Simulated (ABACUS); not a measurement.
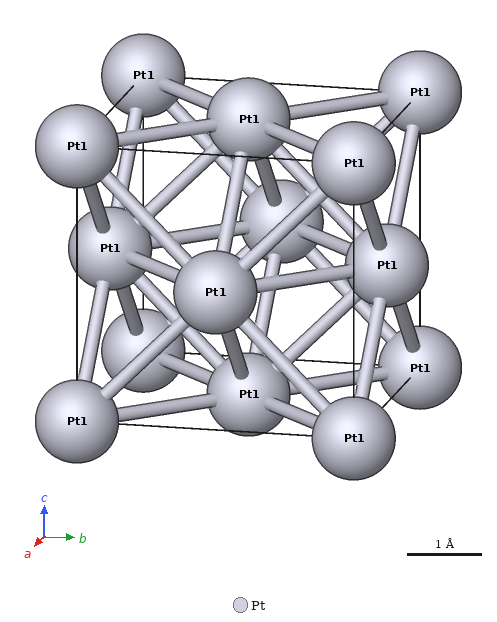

Figure 1. The input geometry (ball-and-stick view of the cell 4 times as large as that of the calculation, set on its symmetry axes, seen slightly off an axis; atoms are numbered from 1 in the order of the input).

Single-point calculation at one volume of an equation of state, with input and output: Pt (part 1 of 2)

Pt (Fm-3m, 1 atom in the cell), computed with Kohn-Sham DFT of a periodic cell, SCAN, PseudoDojo NC SR 0.5 PBE standard, no spin polarisation (ABACUS 3.10.1).

The structure derives from an entry of the Crystallography Open Database. It belongs to a series of runs on one base structure; here: volume scaled by 0.96.

Input file:
```
INPUT_PARAMETERS
suffix              Pt
calculation         scf
basis_type          lcao
pseudo_dir          ./
orbital_dir         ./
symmetry            1
dft_functional      scan
ecutwfc             100
pseudo_rcut         10
nspin               1
nbands              13
ks_solver           scalapack_gvx
smearing_method     fd
smearing_sigma      0.00367493
scf_thr             1e-07
scf_nmax            100
mixing_type         broyden
mixing_beta         0.7
cal_force           1
cal_stress          1
mixing_tau          1
out_mul             1
```

File STRU:
```
ATOMIC_SPECIES
Pt 195.0840 Pt.upf

NUMERICAL_ORBITAL
Pt_confined-atom_7au_3s2p2d1f.orb

LATTICE_CONSTANT
1.8897261246

LATTICE_VECTORS
0.0000000000 1.9343981026 1.9343981026
1.9343981026 0.0000000000 1.9343981026
1.9343981026 1.9343981026 0.0000000000

ATOMIC_POSITIONS
Direct

Pt
0.0
1
0.0000000000 0.0000000000 0.0000000000 1 1 1
```

File KPT:
```
K_POINTS
0
Gamma
9 9 9 0 0 0
```

Run on 4 threads of Intel Xeon @ 2.50GHz (Skylake/Cascade Lake), 64 GiB of memory available, shared host.

Launch command:
```bash
OMP_NUM_THREADS=1 mpirun -np 4 abacus > log
```

Log:
```
ABACUS v3.10.1

               Atomic-orbital Based Ab-initio Computation at UStc

 ------------------------------------------------------------------------------------

 READING GENERAL INFORMATION
                           global_out_dir = OUT.Pt/
                           global_in_card = INPUT
                               pseudo_dir = ./
                              orbital_dir = ./
                                    DSIZE = 4
                                    GSIZE = 1

 READING UNITCELL INFORMATION
                                    ntype = 1
                  lattice constant (Bohr) = 1.88973
              lattice constant (Angstrom) = 1

 READING ATOM TYPE 1
                               atom label = Pt
                      L=0, number of zeta = 3
                      L=1, number of zeta = 2
                      L=2, number of zeta = 2
                      L=3, number of zeta = 1
             number of atom for this type = 1

                        TOTAL ATOM NUMBER = 1
DIRECT COORDINATES
    atom                   x                   y                   z     mag                  vx                  vy                  vz
taud_Pt1            0.0000000000        0.0000000000        0.0000000000  0.0000        0.0000000000        0.0000000000        0.0000000000

                          Volume (Bohr^3) = 97.6932
                             Volume (A^3) = 14.4766

 Lattice vectors: (Cartesian coordinate: in unit of a_0)
                   +0             +1.9344             +1.9344
              +1.9344                  +0             +1.9344
              +1.9344             +1.9344                  +0
 Reciprocal vectors: (Cartesian coordinate: in unit of 2 pi/a_0)
            -0.258478           +0.258478           +0.258478
            +0.258478           -0.258478           +0.258478
            +0.258478           +0.258478           -0.258478
 The esolver type has been set to : ksdft_lcao

                PAO radial cut off (Bohr) = 10

 Read in pseudopotential file is Pt.upf
                     pseudopotential type = NC
          exchange-correlation functional = PBE
                 nonlocal core correction = 1
                        valence electrons = 18
                                     lmax = 3
                           number of zeta = 4
                     number of projectors = 8
                           L of projector = 0
                           L of projector = 0
                           L of projector = 1
                           L of projector = 1
                           L of projector = 2
                           L of projector = 2
                           L of projector = 3
                           L of projector = 3
 XC functional updated to : scan
          exchange-correlation functional = SCAN
     initial pseudo atomic orbital number = 10

 SETUP THE ELECTRONS NUMBER
            electron number of element Pt = 18
      total electron number of element Pt = 18
            AUTOSET number of electrons:  = 18
                           occupied bands = 9
                                   NLOCAL = 26
                                   NBANDS = 13
                                   NBANDS = 13
                                   NLOCAL = 26

%%%%%%%%%%%%%%%%%%%%%%%%%%%%%%%%%%%%%%%%%%%%%%%%%%%%%%%%%%%%%%%%%%%%%%%%%%%%%%%%%%%%%%%%%%%%%%%%%%%%%%%%%%
 Warning: the number of valence electrons in pseudopotential > 10 for Pt: [Xe] 4f14 5d9 6s1
 Pseudopotentials with additional electrons can yield (more) accurate outcomes, but may be less efficient.
 If you're confident that your chosen pseudopotential is appropriate, you can safely ignore this warning.
%%%%%%%%%%%%%%%%%%%%%%%%%%%%%%%%%%%%%%%%%%%%%%%%%%%%%%%%%%%%%%%%%%%%%%%%%%%%%%%%%%%%%%%%%%%%%%%%%%%%%%%%%%

 SETUP THE PLANE WAVE BASIS
 energy cutoff for charge/potential (unit:Ry) = 400
            fft grid for charge/potential = [ 36, 36, 36 ]
                        fft grid division = [ 3, 3, 3 ]
        big fft grid for charge/potential = [ 12, 12, 12 ]
                                     nbxx = 432
                                     nrxx = 11664

 SETUP PLANE WAVES FOR CHARGE/POTENTIAL
                    number of plane waves = 13323
                         number of sticks = 745

 PARALLEL PW FOR CHARGE/POTENTIAL
     PROC   COLUMNS(POT)             PW
        1            186           3330
        2            186           3330
        3            187           3333
        4            186           3330
 --------------- sum -------------------
        4            745          13323
                            number of |g| = 181
                                  max |g| = 36.0112
                                  min |g| = 0.200433

----------- Double Check Mixing Parameters Begin ------------
mixing_type: broyden
mixing_beta: 0.7
mixing_gg0: 1
mixing_gg0_min: 0.1
mixing_ndim: 8
----------- Double Check Mixing Parameters End ------------

 LATTICE VECTORS: (CARTESIAN COORDINATE: IN UNIT OF A0)
                   +0             +1.9344             +1.9344
              +1.9344                  +0             +1.9344
              +1.9344             +1.9344                  +0
                       right hand lattice = 1
                                   NORM_A = 2.73565
                                   NORM_B = 2.73565
                                   NORM_C = 2.73565
                           ALPHA (DEGREE) = 60
                           BETA  (DEGREE) = 60
                           GAMMA (DEGREE) = 60

 The lattice vectors have been changed (STRU_SIMPLE.cif)

(for optimal symmetric configuration:)
                             BRAVAIS TYPE = 3
                     BRAVAIS LATTICE NAME = 03. Cubic F (face-centered)
                                    ibrav = 3
                                    IBRAV = 3
                                  BRAVAIS = FACE CENTERED CUBIC
                       LATTICE CONSTANT A = 3.8688
Original cell was already a primitive cell.
                        ROTATION MATRICES = 48
              PURE POINT GROUP OPERATIONS = 48
                   SPACE GROUP OPERATIONS = 48
                              POINT GROUP = O_h
               POINT GROUP IN SPACE GROUP = O_h

 SETUP K-POINTS
                                    nspin = 1
                   Input type of k points = Monkhorst-Pack(Gamma)
                                   nkstot = 729
                       right hand lattice = 1
(for reciprocal lattice: )
                             BRAVAIS TYPE = 2
                     BRAVAIS LATTICE NAME = 02. Cubic I (body-centered)
                                    ibrav = 2
                       right hand lattice = 1
(for k-lattice: )
                             BRAVAIS TYPE = 2
                     BRAVAIS LATTICE NAME = 02. Cubic I (body-centered)
                                    ibrav = 2
                       right hand lattice = 1
                        ROTATION MATRICES = 48
                               nkstot_ibz = 35
K-POINTS REDUCTION ACCORDING TO SYMMETRY
     IBZ    DIRECT_X    DIRECT_Y    DIRECT_Z  WEIGHT  ibz2bz
       1  0.00000000  0.00000000  0.00000000  0.0014       0
       2  0.11111111  0.11111111  0.11111111  0.0110       1
       3  0.22222222  0.22222222  0.22222222  0.0110       2
       4  0.33333333  0.33333333  0.33333333  0.0110       3
       5  0.44444444  0.44444444  0.44444444  0.0110       4
       6  0.11111111  0.11111111  0.00000000  0.0082      10
       7  0.22222222  0.22222222  0.11111111  0.0329      11
       8  0.33333333  0.33333333  0.22222222  0.0329      12
       9  0.44444444  0.44444444  0.33333333  0.0329      13
      10 -0.44444444  0.44444444  0.44444444  0.0329      14
      11  0.44444444  0.33333333  0.33333333  0.0329      15
      12  0.22222222  0.22222222  0.33333333  0.0329      16
      13  0.22222222  0.11111111  0.11111111  0.0165      17
      14  0.22222222  0.22222222  0.00000000  0.0082      20
      15  0.33333333  0.11111111  0.33333333  0.0329      21
      16  0.44444444  0.44444444  0.22222222  0.0329      22
      17 -0.33333333  0.44444444  0.44444444  0.0329      23
      18 -0.44444444  0.33333333  0.33333333  0.0329      24
      19  0.44444444  0.22222222  0.22222222  0.0165      25
      20  0.33333333  0.33333333  0.00000000  0.0082      30
      21  0.44444444  0.44444444  0.11111111  0.0329      31
      22 -0.22222222  0.44444444  0.44444444  0.0329      32
      23 -0.33333333  0.33333333  0.33333333  0.0165      33
      24  0.44444444  0.44444444  0.00000000  0.0082      40
      25 -0.11111111  0.44444444  0.44444444  0.0165      41
      26  0.33333333  0.11111111  0.22222222  0.0329     102
      27  0.44444444  0.33333333  0.22222222  0.0658     103
      28 -0.44444444  0.44444444  0.33333333  0.0658     104
      29  0.44444444  0.33333333  0.11111111  0.0329     112
      30 -0.44444444  0.44444444  0.22222222  0.0658     113
[... 5 further k points ...]

                               nkstot now = 35
[... K-POINTS DIRECT COORDINATES: 35 rows ...]

           k-point number in this process = 35
       minimum distributed K point number = 35
[... stars of the k points ...]

[... K-POINTS CARTESIAN COORDINATES: 35 rows ...]

[... K-POINTS DIRECT COORDINATES: 35 rows ...]

 SETUP PLANE WAVES FOR WAVE FUNCTIONS
     energy cutoff for wavefunc (unit:Ry) = 100
              fft grid for wave functions = [ 36, 36, 36 ]
                    number of plane waves = 2397
                         number of sticks = 241

 PARALLEL PW FOR WAVE FUNCTIONS
     PROC   COLUMNS(POT)             PW
        1             60            600
        2             61            599
        3             60            599
        4             60            599
 --------------- sum -------------------
        4            241           2397

 SET NONLOCAL PSEUDOPOTENTIAL PROJECTORS
 max number of nonlocal projetors among all species is 8

 -------------------------------------------
 SELF-CONSISTENT
 -------------------------------------------

 SETUP SEARCHING RADIUS FOR PROGRAM TO SEARCH ADJACENT ATOMS
                  longest orb rcut (Bohr) = 7
   longest nonlocal projector rcut (Bohr) = 1.94
                     search radius (Bohr) = 17.9
              searching radius is (Bohr)) = 17.9
         searching radius unit is (Bohr)) = 1.89
                         PeriodicBoundary = 1
                        Radius(unit:lat0) = 9.46
                                   glayer = [ 6, 6, 6 ]
                             glayer_minus = [ 5, 5, 5 ]

Find the coordinate range of the input atom(unit:lat0).
                                  min_tau = [ -19.3, -19.3, -19.3 ]
                                  max_tau = [ 19.3, 19.3, 19.3 ]
                                BoxNumber = [ 11, 11, 11 ]

 SETUP EXTENDED REAL SPACE GRID FOR GRID INTEGRATION
                          real space grid = [ 36, 36, 36 ]
                 big cell numbers in grid = [ 12, 12, 12 ]
             meshcell numbers in big cell = [ 3, 3, 3 ]
                        extended fft grid = [ 20, 20, 20 ]
                dimension of extened grid = [ 53, 53, 53 ]
                            UnitCellTotal = 125
              Atom number in sub-FFT-grid = 1
    Local orbitals number in sub-FFT-grid = 26
                                ParaV.nnr = 23829
                                 init_chg = atomic

 LCAO ALGORITHM --------------- ION=   1  ELEC=   1--------------------------------

 Density error is 0.0393022464912
----------------------------------------------------------
     Energy           Rydberg                 eV
----------------------------------------------------------
 E_KohnSham     -264.6641143483      -3600.9400112610
 E_Harris       -265.9785017513      -3618.8231693212
 E_Fermi        1.8463665537         25.1211057271
----------------------------------------------------------
```
